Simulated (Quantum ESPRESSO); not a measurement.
**Run report: InP, band-structure run (part 1 of 2)**

System: InP (P6₃mc, 4 atoms in the cell).
Method: Kohn-Sham DFT of a periodic cell, PBE, spin-orbit coupling, PseudoDojo 0.4 FR PBE standard, no spin polarisation (Quantum ESPRESSO 7.5).

The structure derives from a Materials Project entry.

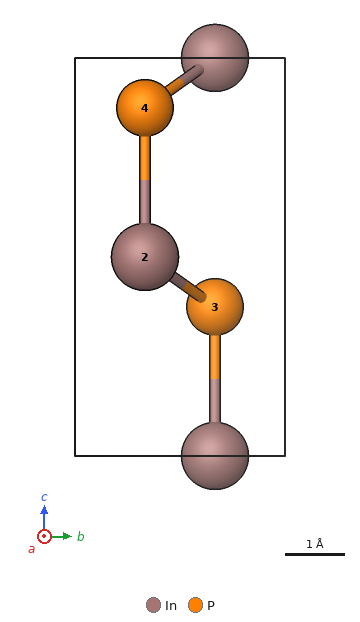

Fig. 1: The structure as given in the input (ball-and-stick view of the cell of the calculation, along the a axis; atoms are numbered from 1 in the order of the input). An atom can appear more than once, as a periodic image. Near neighbours in the periodic cell (some may lie outside the picture): In has 4 P at 2.55 to 2.56 Å; P has 4 In at 2.55 to 2.56 Å.

## Input
```
&CONTROL
  calculation = 'scf'
  prefix = 'pwscf'
  outdir = './tmp'
  pseudo_dir = './pseudo'
  tprnfor = .true.
  tstress = .true.
  disk_io = 'low'
/
&SYSTEM
  ibrav = 0
  celldm(1) = 8
  nat = 4
  ntyp = 2
  ecutwfc = 70
  nbnd = 52
  occupations = 'smearing'
  smearing = 'fd'
  degauss = 0.00367493
  noncolin = .true.
  lspinorb = .true.
/
&ELECTRONS
  conv_thr = 8d-10
  electron_maxstep = 120
  mixing_beta = 0.5
/
ATOMIC_SPECIES
In   114.8180 In.upf
P     30.9738 P.upf
CELL_PARAMETERS alat
  0.9845734489840   0.0000000000000   0.0000000000000
 -0.4922867244802   0.8526656187018   0.0000000000000
  0.0000000000000   0.0000000000000   1.6157134909325
ATOMIC_POSITIONS crystal
In     0.3333333333    0.6666666667    0.0001962500
In     0.6666666667    0.3333333333    0.5001962500
P      0.3333333333    0.6666666667    0.3748047500
P      0.6666666667    0.3333333333    0.8748047500
K_POINTS automatic
7 7 4 0 0 0
```

## File bands.in
```
&CONTROL
  calculation = 'bands'
  prefix = 'pwscf'
  outdir = './tmp'
  pseudo_dir = './pseudo'
  disk_io = 'low'
  verbosity = 'high'
/
&SYSTEM
  ibrav = 0
  celldm(1) = 8
  nat = 4
  ntyp = 2
  ecutwfc = 70
  nbnd = 52
  occupations = 'smearing'
  smearing = 'fd'
  degauss = 0.00367493
  noncolin = .true.
  lspinorb = .true.
/
&ELECTRONS
  conv_thr = 1d-08
  electron_maxstep = 120
  mixing_beta = 0.5
  diago_full_acc = .true.
  startingwfc = 'random'
/
ATOMIC_SPECIES
In   114.8180 In.upf
P     30.9738 P.upf
CELL_PARAMETERS alat
  0.9845734489840   0.0000000000000   0.0000000000000
 -0.4922867244802   0.8526656187018   0.0000000000000
  0.0000000000000   0.0000000000000   1.6157134909325
ATOMIC_POSITIONS crystal
In     0.3333333333    0.6666666667    0.0001962500
In     0.6666666667    0.3333333333    0.5001962500
P      0.3333333333    0.6666666667    0.3748047500
P      0.6666666667    0.3333333333    0.8748047500
K_POINTS crystal
60
 0.0000000000  0.0000000000  0.0000000000 1
 0.0625000000  0.0000000000  0.0000000000 1
 0.1250000000  0.0000000000  0.0000000000 1
 0.1875000000  0.0000000000  0.0000000000 1
 0.2500000000  0.0000000000  0.0000000000 1
 0.3125000000  0.0000000000  0.0000000000 1
 0.3750000000  0.0000000000  0.0000000000 1
 0.4375000000  0.0000000000  0.0000000000 1
 0.5000000000  0.0000000000  0.0000000000 1
 0.4583333333  0.0833333333  0.0000000000 1
 0.4166666667  0.1666666667  0.0000000000 1
 0.3750000000  0.2500000000  0.0000000000 1
 0.3333333333  0.3333333333  0.0000000000 1
 0.2962962963  0.2962962963  0.0000000000 1
 0.2592592593  0.2592592593  0.0000000000 1
 0.2222222222  0.2222222222  0.0000000000 1
 0.1851851852  0.1851851852  0.0000000000 1
 0.1481481481  0.1481481481  0.0000000000 1
 0.1111111111  0.1111111111  0.0000000000 1
 0.0740740741  0.0740740741  0.0000000000 1
 0.0370370370  0.0370370370  0.0000000000 1
 0.0000000000  0.0000000000  0.0000000000 1
 0.0000000000  0.0000000000  0.1250000000 1
 0.0000000000  0.0000000000  0.2500000000 1
 0.0000000000  0.0000000000  0.3750000000 1
 0.0000000000  0.0000000000  0.5000000000 1
 0.0625000000  0.0000000000  0.5000000000 1
 0.1250000000  0.0000000000  0.5000000000 1
 0.1875000000  0.0000000000  0.5000000000 1
 0.2500000000  0.0000000000  0.5000000000 1
 0.3125000000  0.0000000000  0.5000000000 1
 0.3750000000  0.0000000000  0.5000000000 1
 0.4375000000  0.0000000000  0.5000000000 1
 0.5000000000  0.0000000000  0.5000000000 1
 0.4666666667  0.0666666667  0.5000000000 1
 0.4333333333  0.1333333333  0.5000000000 1
 0.4000000000  0.2000000000  0.5000000000 1
 0.3666666667  0.2666666667  0.5000000000 1
 0.3333333333  0.3333333333  0.5000000000 1
 0.3000000000  0.3000000000  0.5000000000 1
 0.2666666667  0.2666666667  0.5000000000 1
 0.2333333333  0.2333333333  0.5000000000 1
 0.2000000000  0.2000000000  0.5000000000 1
 0.1666666667  0.1666666667  0.5000000000 1
 0.1333333333  0.1333333333  0.5000000000 1
 0.1000000000  0.1000000000  0.5000000000 1
 0.0666666667  0.0666666667  0.5000000000 1
 0.0333333333  0.0333333333  0.5000000000 1
 0.0000000000  0.0000000000  0.5000000000 1
 0.5000000000  0.0000000000  0.5000000000 1
 0.5000000000  0.0000000000  0.3750000000 1
 0.5000000000  0.0000000000  0.2500000000 1
 0.5000000000  0.0000000000  0.1250000000 1
 0.5000000000  0.0000000000  0.0000000000 1
 0.3333333333  0.3333333333  0.0000000000 1
 0.3333333333  0.3333333333  0.1000000000 1
 0.3333333333  0.3333333333  0.2000000000 1
 0.3333333333  0.3333333333  0.3000000000 1
 0.3333333333  0.3333333333  0.4000000000 1
 0.3333333333  0.3333333333  0.5000000000 1
```

Machine: 1 thread of Arm Neoverse V2, 24 GiB of memory available, shared host.

Command:
```bash
OMP_NUM_THREADS=1 pw.x -in pw.in > pw.out
OMP_NUM_THREADS=1 pw.x -in bands.in > bands.out
```

## Log
```
This program is part of the open-source Quantum ESPRESSO suite
     for quantum simulation of materials; please cite
         "P. Giannozzi et al., J. Phys.:Condens. Matter 21 395502 (2009);
         "P. Giannozzi et al., J. Phys.:Condens. Matter 29 465901 (2017);
         "P. Giannozzi et al., J. Chem. Phys. 152 154105 (2020);
          URL
     in publications or presentations arising from this work. More details at

     Message from routine setup:
     using ibrav=0 with symmetry is DISCOURAGED, use correct ibrav instead

     G-vector sticks info
     --------------------
     sticks:   dense  smooth     PW     G-vecs:    dense   smooth      PW
     Sum        1189    1189    349                54837    54837    8245

     Using Slab Decomposition

     bravais-lattice index     =            0
     lattice parameter (alat)  =       8.0000  a.u.
     unit-cell volume          =     694.4823 (a.u.)^3
     number of atoms/cell      =            4
     number of atomic types    =            2
     number of electrons       =        36.00
     number of Kohn-Sham states=           52
     kinetic-energy cutoff     =      70.0000  Ry
     charge density cutoff     =     280.0000  Ry
     scf convergence threshold =      8.0E-10
     mixing beta               =       0.5000
     number of iterations used =            8  plain     mixing
     Exchange-correlation= PBE
                           (   1   4   3   4   0   0   0)
     Non magnetic calculation with spin-orbit

     celldm(1)=   8.000000  celldm(2)=   0.000000  celldm(3)=   0.000000
     celldm(4)=   0.000000  celldm(5)=   0.000000  celldm(6)=   0.000000

     crystal axes: (cart. coord. in units of alat)
               a(1) = (   0.984573   0.000000   0.000000 )
               a(2) = (  -0.492287   0.852666   0.000000 )
               a(3) = (   0.000000   0.000000   1.615713 )

     reciprocal axes: (cart. coord. in units 2 pi/alat)
               b(1) = (  1.015668  0.586396 -0.000000 )
               b(2) = (  0.000000  1.172793  0.000000 )
               b(3) = (  0.000000 -0.000000  0.618922 )

     PseudoPot. # 1 for In read from file:
     In.upf
     Pseudo is Norm-conserving + core correction, Zval = 13.0
     Generated using ONCVPSP code by D. R. Hamann
     Using radial grid of 1986 points, 10 beta functions with:
                l(1) =   0
                l(2) =   0
                l(3) =   1
                l(4) =   1
                l(5) =   1
                l(6) =   1
                l(7) =   2
                l(8) =   2
                l(9) =   2
               l(10) =   2

     PseudoPot. # 2 for P  read from file:
     P.upf
     Pseudo is Norm-conserving + core correction, Zval =  5.0
     Generated using ONCVPSP code by D. R. Hamann
     Using radial grid of 1298 points, 10 beta functions with:
                l(1) =   0
                l(2) =   0
                l(3) =   1
                l(4) =   1
                l(5) =   1
                l(6) =   1
                l(7) =   2
                l(8) =   2
                l(9) =   2
               l(10) =   2

     atomic species   valence    mass     pseudopotential
     In               13.00   114.81800     In( 1.00)
     P                 5.00    30.97380     P ( 1.00)

     12 Sym. Ops. (no inversion) found ( 6 have fractional translation)

   Cartesian axes

     site n.     atom                  positions (alat units)
         1        In     tau(   1) = (  -0.0000000   0.5684437   0.0003171  )
         2        In     tau(   2) = (   0.4922867   0.2842219   0.8081738  )
         3        P      tau(   3) = (  -0.0000000   0.5684437   0.6055771  )
         4        P      tau(   4) = (   0.4922867   0.2842219   1.4134338  )

     number of k points=    24  Fermi-Dirac smearing, width (Ry)=  0.0037
                       cart. coord. in units 2pi/alat
        k(    1) = (   0.0000000   0.0000000   0.0000000), wk =   0.0051020
        k(    2) = (   0.0000000   0.0000000   0.1547304), wk =   0.0102041
        k(    3) = (   0.0000000   0.0000000  -0.3094608), wk =   0.0051020
        k(    4) = (   0.0000000   0.1675418   0.0000000), wk =   0.0306122
        k(    5) = (   0.0000000   0.1675418   0.1547304), wk =   0.0612245
        k(    6) = (   0.0000000   0.1675418  -0.3094608), wk =   0.0306122
        k(    7) = (   0.0000000   0.3350836   0.0000000), wk =   0.0306122
        k(    8) = (   0.0000000   0.3350836   0.1547304), wk =   0.0612245
        k(    9) = (   0.0000000   0.3350836  -0.3094608), wk =   0.0306122
        k(   10) = (   0.0000000   0.5026254   0.0000000), wk =   0.0306122
        k(   11) = (   0.0000000   0.5026254   0.1547304), wk =   0.0612245
        k(   12) = (   0.0000000   0.5026254  -0.3094608), wk =   0.0306122
        k(   13) = (   0.1450955   0.2513127   0.0000000), wk =   0.0306122
        k(   14) = (   0.1450955   0.2513127   0.1547304), wk =   0.0612245
        k(   15) = (   0.1450955   0.2513127  -0.3094608), wk =   0.0306122
        k(   16) = (   0.1450955   0.4188545   0.0000000), wk =   0.0612245
        k(   17) = (   0.1450955   0.4188545   0.1547304), wk =   0.1224490
        k(   18) = (   0.1450955   0.4188545  -0.3094608), wk =   0.0612245
        k(   19) = (   0.1450955   0.5863963   0.0000000), wk =   0.0306122
        k(   20) = (   0.1450955   0.5863963   0.1547304), wk =   0.0612245
        k(   21) = (   0.1450955   0.5863963  -0.3094608), wk =   0.0306122
        k(   22) = (   0.2901909   0.5026254   0.0000000), wk =   0.0306122
        k(   23) = (   0.2901909   0.5026254   0.1547304), wk =   0.0612245
        k(   24) = (   0.2901909   0.5026254  -0.3094608), wk =   0.0306122

     Dense  grid:    54837 G-vectors     FFT dimensions: (  45,  45,  72)

     Initial potential from superposition of free atoms

     starting charge      35.9918, renormalised to      36.0000
     Starting wfcs are   52 randomized atomic wfcs

     Self-consistent Calculation

     iteration #  1     ecut=    70.00 Ry     beta= 0.50
     Davidson diagonalization with overlap
     ethr =  1.00E-02,  avg # of iterations =  4.9

     Threshold (ethr) on eigenvalues was too large:
     Diagonalizing with lowered threshold

     Davidson diagonalization with overlap
     ethr =  5.75E-04,  avg # of iterations =  2.0

     total energy              =    -293.40349922 Ry
     estimated scf accuracy    <       0.20682502 Ry

     iteration #  2     ecut=    70.00 Ry     beta= 0.50
     Davidson diagonalization with overlap
     ethr =  5.75E-04,  avg # of iterations =  2.2

     total energy              =    -293.44867066 Ry
     estimated scf accuracy    <       0.01332783 Ry

     iteration #  3     ecut=    70.00 Ry     beta= 0.50
     Davidson diagonalization with overlap
     ethr =  3.70E-05,  avg # of iterations =  5.4

     total energy              =    -293.44964204 Ry
     estimated scf accuracy    <       0.00273806 Ry

     iteration #  4     ecut=    70.00 Ry     beta= 0.50
     Davidson diagonalization with overlap
     ethr =  7.61E-06,  avg # of iterations =  4.1

     total energy              =    -293.44978367 Ry
     estimated scf accuracy    <       0.00010466 Ry

     iteration #  5     ecut=    70.00 Ry     beta= 0.50
     Davidson diagonalization with overlap
     ethr =  2.91E-07,  avg # of iterations =  4.7

     total energy              =    -293.44981885 Ry
     estimated scf accuracy    <       0.00000187 Ry

     iteration #  6     ecut=    70.00 Ry     beta= 0.50
     Davidson diagonalization with overlap
     ethr =  5.21E-09,  avg # of iterations =  4.9

     total energy              =    -293.44982073 Ry
     estimated scf accuracy    <       0.00000066 Ry

     iteration #  7     ecut=    70.00 Ry     beta= 0.50
     Davidson diagonalization with overlap
     ethr =  1.84E-09,  avg # of iterations =  2.0

     total energy              =    -293.44982097 Ry
     estimated scf accuracy    <       0.00000010 Ry

     iteration #  8     ecut=    70.00 Ry     beta= 0.50
     Davidson diagonalization with overlap
     ethr =  2.77E-10,  avg # of iterations =  2.1

     total energy              =    -293.44982096 Ry
     estimated scf accuracy    <       0.00000002 Ry

     iteration #  9     ecut=    70.00 Ry     beta= 0.50
     Davidson diagonalization with overlap
     ethr =  6.47E-11,  avg # of iterations =  2.5

     total energy              =    -293.44982097 Ry
     estimated scf accuracy    <          5.7E-09 Ry

     iteration # 10     ecut=    70.00 Ry     beta= 0.50
     Davidson diagonalization with overlap
     ethr =  1.58E-11,  avg # of iterations =  2.3

     End of self-consistent calculation

          k = 0.0000 0.0000 0.0000 (  6827 PWs)   bands (ev):

    -7.7938  -7.7938  -7.7771  -7.7771  -7.7727  -7.7727  -7.7653  -7.7653
    -6.9988  -6.9988  -6.9784  -6.9784  -6.9223  -6.9223  -6.9028  -6.9028
    -6.8947  -6.8947  -6.8504  -6.8504  -4.5116  -4.5116  -2.8541  -2.8541
     1.2449   1.2449   5.8485   5.8485   5.9593   5.9593   6.7809   6.7809
     6.9001   6.9001   6.9389   6.9389   7.5643   7.5643   8.1062   8.1062
    10.6222  10.6222  11.0097  11.0097  11.2376  11.2376  12.2311  12.2311
    12.4572  12.4572  14.5518  14.5519

          k = 0.0000 0.0000 0.1547 (  6916 PWs)   bands (ev):

    -7.7899  -7.7899  -7.7755  -7.7755  -7.7749  -7.7749  -7.7671  -7.7671
    -6.9976  -6.9976  -6.9828  -6.9828  -6.9190  -6.9190  -6.9056  -6.9056
    -6.8881  -6.8881  -6.8568  -6.8568  -4.3405  -4.3405  -3.2179  -3.2179
     1.9165   1.9165   5.2794   5.2794   5.9746   5.9746   6.0821   6.0821
     6.6946   6.6946   6.7696   6.7696   8.2655   8.2655   8.6533   8.6533
    10.7694  10.7694  11.1415  11.1415  11.1514  11.1514  11.9132  11.9132
    12.1336  12.1336  13.6880  13.6880

          k = 0.0000 0.0000-0.3095 (  6874 PWs)   bands (ev):

    -7.7816  -7.7816  -7.7816  -7.7816  -7.7714  -7.7714  -7.7714  -7.7714
    -6.9918  -6.9918  -6.9918  -6.9918  -6.9121  -6.9121  -6.9121  -6.9121
    -6.8724  -6.8724  -6.8724  -6.8724  -3.8605  -3.8605  -3.8605  -3.8605
     3.4463   3.4463   3.4463   3.4463   6.3074   6.3074   6.3074   6.3074
     6.4033   6.4033   6.4033   6.4033   8.6715   8.6715   8.6715   8.6715
    11.3223  11.3223  11.3223  11.3223  11.5648  11.5648  11.5648  11.5648
    12.0871  12.0871  12.0871  12.0871

          k = 0.0000 0.1675 0.0000 (  6866 PWs)   bands (ev):
```

Cost: the PBE band structure with spin-orbit coupling behind this (4 atoms in its input) took 25 min of wall time on one thread of Arm Neoverse V2. The machine was shared with other jobs.
